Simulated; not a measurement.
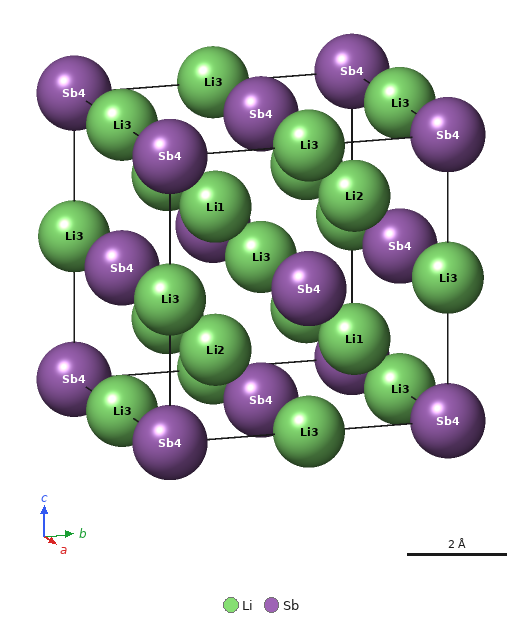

The structure (spheres-only view of the cell 4 times as large as that of the calculation, set on its symmetry axes, seen slightly off an axis; atoms are numbered from 1 in the order of the input).

Run report: Li₃Sb, phonon calculation

System: Li₃Sb (Fm-3m, 4 atoms in the cell).
Method: DFT, r2SCAN, PAW with the program's default frozen-core files, scalar-relativistic; harmonic phonons by finite displacements, no spin polarisation.

The structure derives from an entry of the Crystallography Open Database. It belongs to a series of runs on one base structure; here: zone-centre phonons by PAW under 15 GPa. Figures and captions count atoms from 1; the log counts them from 0 in places.

## The program's output
```
Engine: dft, x86_64-unknown-linux-gnu
Pseudopotentials: kind: paw
Pseudopotential: Li, paw, valence charge 3, recommended cutoff 500 eV (meta_gga), Li.paw
Pseudopotential: Sb, paw, valence charge 15, recommended cutoff 500 eV (meta_gga), Sb.paw
Functional definition: r2SCAN
  parameter k0 = 0.174
  parameter k1 = 0.065
  parameter a1 = 4.9479
  exchange = r2scan_x(k0 = k0, k1 = k1, a1 = a1)
  correlation = r2scan_c
Crystal: 4 atoms, lattice volume = 53.652 Å³
Basis set: ecut = 500 eV, 1363 PW (Γ), exchange–correlation on 288×288×288 points (729 copies of the dense FFT grid, shifted against one another)
Bands: 16, of which v1, the nominal top of the filled ones, is band 12 counted from 1 (11 counted from 0)
Symmetry: 48 space group operations
k-points: 16 of 216
Non-local potential: Li, projectors of the file, l = 0: 3, l = 1: 2, l = 2: 1
Non-local potential: Sb, projectors of the file, l = 0: 2, l = 1: 2, l = 2: 2, l = 3: 2
PAW form: soft (Blöchl's): semilocal exchange-correlation on the pseudo side does not see the compensation charge
PAW frozen core: Sb, regenerated for the run's functional (the file was generated under x = pbe(κ = 0.804, μ = 0.2195149727645171), c = pbe(β = 0.06672455060314922))
PAW one-centre angular grid: Li, 302 points (default); XC on 327 of its mesh's 2665 points in the sphere
PAW one-centre angular grid: Sb, 590 points (default); XC on 160 Gauss nodes
Initial density: superposition of atomic densities (neutral atoms: chi_scale 0, normalization atom), corrected by the library's trained network
Initial wavefunctions: pseudopotential atomic-orbital guess
Functional: x = r2scan, c = r2scan; τ floored in thin density (d = 2e-4 eV/Å³)
SCF iter   1: F=—  HF=-7116.745159 eV  |F-HF|=—  |Δ(HF+E_count)|=         —  Δρ=3.62e-3  dr2=3.87e-3  dr2_τ=1.06e-2  ethr=1.77e-3  ⟨swp⟩=5.0  Hψ=1127  notcnv=0  defer=28
preconditioner: auto → none  [insulator: Δε(μ)=1.094 eV  Ē_g=9.277 eV  n_scr=14 (ndim 8)  ℏωp=14.3 eV  f_vac=0.000  ε∞_Penn≈3.4]
SCF iter   2: F=—  HF=-7116.829001 eV  |F-HF|=—  |Δ(HF+E_count)|=   8.38e-2  Δρ=1.94e-3  dr2=1.35e-3  dr2_τ=2.48e-5  ethr=1.61e-5  ⟨swp⟩=3.0  Hψ=643  notcnv=0  defer=31
SCF iter   3: F=—  HF=-7116.830530 eV  |F-HF|=—  |Δ(HF+E_count)|=   1.53e-3  Δρ=5.75e-4  dr2=7.37e-5  dr2_τ=1.05e-5  ethr=5.62e-6  ⟨swp⟩=3.0  Hψ=481  notcnv=0  defer=31
SCF iter   4: F=—  HF=-7116.830547 eV  |F-HF|=—  |Δ(HF+E_count)|=   1.65e-5  Δρ=1.18e-4  dr2=1.15e-5  dr2_τ=2.33e-7  ethr=3.07e-7  ⟨swp⟩=2.0  Hψ=428  notcnv=0  defer=30
SCF iter   5: F=—  HF=-7116.830548 eV  |F-HF|=—  |Δ(HF+E_count)|=   1.41e-6  Δρ=3.73e-5  dr2=5.48e-7  dr2_τ=4.47e-9  ethr=4.78e-8  ⟨swp⟩=2.0  Hψ=320  notcnv=0  defer=4
SCF iter   6: F=—  HF=-7116.830549 eV  |F-HF|=—  |Δ(HF+E_count)|=   1.17e-6  Δρ=3.16e-6  dr2=2.43e-9  dr2_τ=1.49e-10  ethr=2.28e-9  ⟨swp⟩=2.0  Hψ=400  notcnv=0
SCF iter   7: F=-7116.830549 eV  HF=-7116.830549 eV  |F-HF|=1.55e-11  |Δ(HF+E_count)|=   2.69e-9  Δρ=2.32e-7  dr2=3.40e-11  dr2_τ=9.30e-13  ethr=1.00e-12  ⟨swp⟩=5.8  Hψ=1541  notcnv=0
SCF 1 converged in 7 iterations: F = -7116.830549 eV  dr2 = 3.40e-11
  greatest PAW one-centre occupation: 0.999 electrons in one spin orbital (limit 2), on the Li atom at site 2 (counted from 0), in its partial waves of l = 0
Initial density: handed on by an earlier stage of this run
Initial wavefunctions: those handed on with the density
iter 1 solved again at ethr=1.00e-12 eV; its pass at ethr=3.10e-3 eV (dr2=3.40e-11 eV) is discarded
SCF iter   1: F=—  HF=-7116.830549 eV  |F-HF|=—  |Δ(HF+E_count)|=         —  Δρ=2.32e-7  dr2=3.41e-11  dr2_τ=9.30e-13  ethr=1.00e-12  ⟨swp⟩=1.0  Hψ=1123  notcnv=0
preconditioner: auto → none  [insulator: Δε(μ)=1.234 eV  Ē_g=9.284 eV  n_scr=14 (ndim 8)  ℏωp=14.3 eV  f_vac=0.000  ε∞_Penn≈3.4]
SCF iter   2: F=-7116.830549 eV  HF=-7116.830549 eV  |F-HF|=1.09e-11  |Δ(HF+E_count)|=  1.73e-11  Δρ=9.14e-8  dr2=2.39e-12  dr2_τ=7.12e-14  ethr=1.00e-12  ⟨swp⟩=4.6  Hψ=763  notcnv=0
SCF 2 converged in 2 iterations: F = -7116.830549 eV  dr2 = 2.39e-12
Symmetry: 8 space group operations
k-points: 30 of 216 (time reversal used)
iter 1 solved again at ethr=9.74e-8 eV; its pass at ethr=3.10e-3 eV (dr2=2.34e-5 eV) is discarded
SCF iter   1: F=—  HF=-7116.830529 eV  |F-HF|=—  |Δ(HF+E_count)|=         —  Δρ=8.63e-5  dr2=9.18e-6  dr2_τ=2.72e-7  ethr=9.74e-8  ⟨swp⟩=2.3  Hψ=2449  notcnv=0  defer=49
SCF iter   2: F=—  HF=-7116.830529 eV  |F-HF|=—  |Δ(HF+E_count)|=   3.86e-7  Δρ=2.46e-5  dr2=2.20e-7  dr2_τ=7.50e-8  ethr=3.82e-8  ⟨swp⟩=2.0  Hψ=750  notcnv=0  defer=31
SCF iter   3: F=—  HF=-7116.830526 eV  |F-HF|=—  |Δ(HF+E_count)|=   3.16e-6  Δρ=8.94e-6  dr2=3.68e-8  dr2_τ=1.69e-9  ethr=9.16e-10  ⟨swp⟩=2.2  Hψ=711  notcnv=0  defer=2
SCF iter   4: F=—  HF=-7116.830526 eV  |F-HF|=—  |Δ(HF+E_count)|=   2.55e-8  Δρ=1.43e-6  dr2=6.13e-10  dr2_τ=2.99e-11  ethr=1.54e-10  ⟨swp⟩=2.0  Hψ=600  notcnv=0  defer=2
SCF iter   5: F=-7116.830526 eV  HF=-7116.830526 eV  |F-HF|=4.55e-12  |Δ(HF+E_count)|=   1.30e-9  Δρ=9.99e-8  dr2=2.81e-12  dr2_τ=4.43e-13  ethr=1.00e-12  ⟨swp⟩=4.7  Hψ=2316  notcnv=0
SCF 3 converged in 5 iterations: F = -7116.830526 eV  dr2 = 2.81e-12
iter 1 solved again at ethr=1.94e-8 eV; its pass at ethr=3.10e-3 eV (dr2=4.65e-6 eV) is discarded
SCF iter   1: F=—  HF=-7116.830543 eV  |F-HF|=—  |Δ(HF+E_count)|=         —  Δρ=5.99e-5  dr2=4.49e-6  dr2_τ=1.82e-7  ethr=1.94e-8  ⟨swp⟩=2.0  Hψ=2430  notcnv=0  defer=32
SCF iter   2: F=—  HF=-7116.830543 eV  |F-HF|=—  |Δ(HF+E_count)|=   3.75e-8  Δρ=1.87e-5  dr2=2.88e-7  dr2_τ=1.53e-8  ethr=1.87e-8  ⟨swp⟩=2.1  Hψ=623  notcnv=0  defer=21
SCF iter   3: F=—  HF=-7116.830542 eV  |F-HF|=—  |Δ(HF+E_count)|=   1.31e-6  Δρ=5.04e-6  dr2=1.83e-8  dr2_τ=2.29e-9  ethr=1.20e-9  ⟨swp⟩=2.9  Hψ=853  notcnv=0  defer=2
SCF iter   4: F=—  HF=-7116.830542 eV  |F-HF|=—  |Δ(HF+E_count)|=   5.94e-9  Δρ=1.61e-6  dr2=7.38e-10  dr2_τ=5.70e-11  ethr=7.61e-11  ⟨swp⟩=2.0  Hψ=819  notcnv=0  defer=2
SCF iter   5: F=—  HF=-7116.830542 eV  |F-HF|=—  |Δ(HF+E_count)|=   1.20e-9  Δρ=2.46e-7  dr2=6.01e-11  dr2_τ=6.48e-13  ethr=3.07e-12  ⟨swp⟩=2.0  Hψ=840  notcnv=0  defer=2
SCF iter   6: F=-7116.830542 eV  HF=-7116.830542 eV  |F-HF|=0.00e0  |Δ(HF+E_count)|=  9.09e-12  Δρ=4.14e-8  dr2=1.44e-12  dr2_τ=7.71e-15  ethr=1.00e-12  ⟨swp⟩=5.7  Hψ=1831  notcnv=0
SCF 4 converged in 6 iterations: F = -7116.830542 eV  dr2 = 1.44e-12
Symmetry: 4 space group operations
k-points: 46 of 216 (time reversal used)
iter 1 solved again at ethr=1.72e-8 eV; its pass at ethr=3.10e-3 eV (dr2=4.12e-6 eV) is discarded
SCF iter   1: F=—  HF=-7116.830534 eV  |F-HF|=—  |Δ(HF+E_count)|=         —  Δρ=6.17e-5  dr2=4.21e-6  dr2_τ=2.51e-7  ethr=1.72e-8  ⟨swp⟩=2.0  Hψ=3745  notcnv=0  defer=50
preconditioner: auto → none  [insulator: Δε(μ)=1.231 eV  Ē_g=9.284 eV  n_scr=14 (ndim 8)  ℏωp=14.3 eV  f_vac=0.000  ε∞_Penn≈3.4]
SCF iter   2: F=—  HF=-7116.830533 eV  |F-HF|=—  |Δ(HF+E_count)|=   6.41e-7  Δρ=1.75e-5  dr2=2.50e-7  dr2_τ=1.44e-8  ethr=1.72e-8  ⟨swp⟩=2.2  Hψ=997  notcnv=0  defer=37
SCF iter   3: F=—  HF=-7116.830534 eV  |F-HF|=—  |Δ(HF+E_count)|=   1.02e-6  Δρ=3.66e-6  dr2=8.18e-9  dr2_τ=1.67e-9  ethr=1.04e-9  ⟨swp⟩=2.1  Hψ=942  notcnv=0  defer=8
SCF iter   4: F=—  HF=-7116.830534 eV  |F-HF|=—  |Δ(HF+E_count)|=   1.77e-9  Δρ=1.35e-6  dr2=4.18e-10  dr2_τ=5.10e-11  ethr=3.41e-11  ⟨swp⟩=2.0  Hψ=1150  notcnv=0  defer=8
SCF iter   5: F=—  HF=-7116.830534 eV  |F-HF|=—  |Δ(HF+E_count)|=  8.39e-10  Δρ=1.46e-7  dr2=1.82e-11  dr2_τ=1.67e-12  ethr=1.74e-12  ⟨swp⟩=2.0  Hψ=1242  notcnv=0  defer=8
SCF iter   6: F=-7116.830534 eV  HF=-7116.830534 eV  |F-HF|=4.55e-12  |Δ(HF+E_count)|=  8.19e-12  Δρ=3.57e-8  dr2=5.98e-13  dr2_τ=4.29e-14  ethr=1.00e-12  ⟨swp⟩=5.8  Hψ=2823  notcnv=0
SCF 5 converged in 6 iterations: F = -7116.830534 eV  dr2 = 5.98e-13
SCF converged after 2 iterations
Free energy (F): -7116.830549 eV
Harris-Foulkes:  -7116.830549 eV  (|F-HF|=1.09e-11)
Internal energy: -7116.830549 eV  (E = F + TS)
E sigma→0 (E₀):  -7116.830549 eV
Fermi energy:    8.199674 eV
--- Per-component energies (eV) ---
  E_band       = -413.499954
  E_kinetic    = 282.301147
  E_local      = -1927.667362  (includes V_loc(G=0)·N_el)
  E_nonlocal   = 265.753146
  E_hartree    = 834.623246
  E_xc         = -163.009951
  E_vxc        = -153.253043  (∫ρ·V_xc dr)
  E_paw        = -4670.076547  (= ΣΔE_a)
  E_vpaw       = -559.474992  (= ΣTr[D̂ρ^β])
  E_aug_tail   = -0.000309  (compensation charges beyond the density's cutoff)
  E_vtau       = 9.594957  (kinetic-family band-sum trace: ∫τ·v_τ [+ j·A + Jᵃ·Aᵃ] dr)
  E_ewald      = -1739.259957
  E_core_change = 0.506037  (= ΣΔE_core)
  E_smearing   = -0.000000  (= −TS)
  E_closure    = 0.000000  (closes the sum)
  Σ components = -7116.830549   (vs F -7116.830549, Δ=0.00e0)
--- Forces (eV/Å), atoms counted from 1 ---
  atom   1  Li    -0.00000000    -0.00000000    -0.00000000
  atom   2  Li     0.00000000    -0.00000000    -0.00000000
  atom   3  Li     0.00000000    -0.00000000     0.00000000
  atom   4  Sb    -0.00000000     0.00000000    -0.00000000
  max |Σ_I F_I| component: 1.28e-17 eV/Å
--- Band table (eV; the first three rows and the last of 16) ---
  k-point 0: bands = ["-40.1350", "-39.2573", "-39.2305", "-20.6054", "-20.6054", "-20.6054", "-20.5810", "-20.5810", "-2.6459", "8.1997", "8.1997", "8.1997", "11.4874", "11.4874", "11.4874", "13.3129"]
  k-point 1: bands = ["-40.1342", "-39.2554", "-39.2329", "-20.6048", "-20.6026", "-20.6026", "-20.5820", "-20.5798", "-2.3695", "6.9620", "6.9620", "7.0775", "11.6183", "11.6777", "13.2298", "13.2298"]
  k-point 2: bands = ["-40.1326", "-39.2514", "-39.2377", "-20.6035", "-20.5971", "-20.5971", "-20.5838", "-20.5776", "-1.6489", "4.9458", "5.6336", "5.6336", "9.9224", "11.8815", "15.4741", "15.4741"]
  k-point 15: bands = ["-40.1321", "-39.2449", "-39.2446", "-20.5992", "-20.5988", "-20.5955", "-20.5818", "-20.5791", "-1.2485", "3.8143", "4.9182", "5.6200", "11.7350", "12.1267", "14.8903", "15.1512"]
--- Phonons: 3 displaced members + reference (amplitude 0.0025 Å, Σ member SCF iterations 17) ---
  symmetry images taken by strict's conditions (phonons.symmetry_images: auto; settled by no image being taken that strict refuses)
  ASR residual: 1.413e-3 → 0.000e0 eV/Å²; symmetrization residual: 2.852e-4 eV/Å²
  largest component of a force at the reference: 8.7e-18 eV/Å
  ASR residual per site (eV/Å²): 5.10e-4 5.10e-4 1.54e-4 1.41e-3
  Γ frequencies (cm⁻¹): 0.00 0.00 0.00 281.86 281.86 281.86 462.72 462.72 462.72 463.21 463.21 463.21
  density of states and harmonic sums: on the 18×18×21 q-mesh, interpolated from the force constants of a 1×1×1 supercell (no non-analytic term)
  largest difference from the sums on the solved wave vectors: F 4.69e-1 eV, S 7.28e-4 and C_V 2.58e-4 eV/K
  zero-point energy: 0.244565 eV/cell   skipped modes (ω ≤ 0): 3   left out of the sums: 3.67e-5 of the cell's modes: C_V's classical limit lies that fraction below 3 k_B per atom; for a crystal, a wire or a layer, F and S can be off by more, and a phonons.interpolated_qmesh denser along its periods is the remedy for the sampling
```

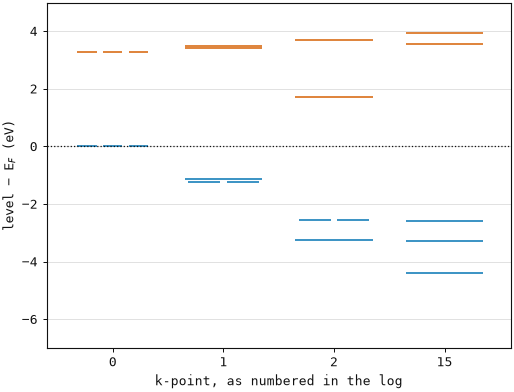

Kohn–Sham levels near the Fermi level (dotted) at the few k-points that the log prints; levels within 0.02 eV of each other stand side by side. Among these points the highest filled and lowest empty levels are 1.72 eV apart; the gap on the full mesh, 1.23 eV, has an edge at a point that isn't printed.

This output came from the following input.

## Input
```yaml
crystal:
  lattice:
    - [2.99353309568, 2.99353309568, 0.0]
    - [-2.99353309568, 2.99353309568, 0.0]
    - [0.0, 2.99353309568, 2.99353309568]
  atoms:
    - { symbol: Li, position: [0.25, 0.75, 0.5] }
    - { symbol: Li, position: [0.75, 0.25, 0.5] }
    - { symbol: Li, position: [0.5, 0.5, 0.0] }
    - { symbol: Sb, position: [0.0, 0.0, 0.0] }
kpoints:
  mp_grid: { grid: [6, 6, 6] }
scf:
  occupations: { method: fixed }
hamiltonian:
  xc: r2scan
  pseudopotentials: { kind: paw }
phonons:
  supercell: [1, 1, 1]
```

Launched with:
```bash
dft run input.yaml --threads 1 --pin off --max-ram 3072MiB --backend cpu --events-out ev --progress --plain --runs-dir out
```

## Summary

| quantity | value |
| --- | --- |
| outcome | converged |
| space group (tolerance 0.01 Å) | Fm-3m (225) |
| electrons treated | 24 |
| free energy | −7116.8305 eV |
| Fermi energy | 8.200 eV |
| gap on the k-point mesh | 1.23 eV |
| largest force (length of the vector) | under 0.001 eV/Å |
| hardware | 1 thread of Intel Xeon (Granite Rapids), 64 GiB of memory available, shared host |
| wall time | 36 s |
| peak memory | 1.8 GiB |
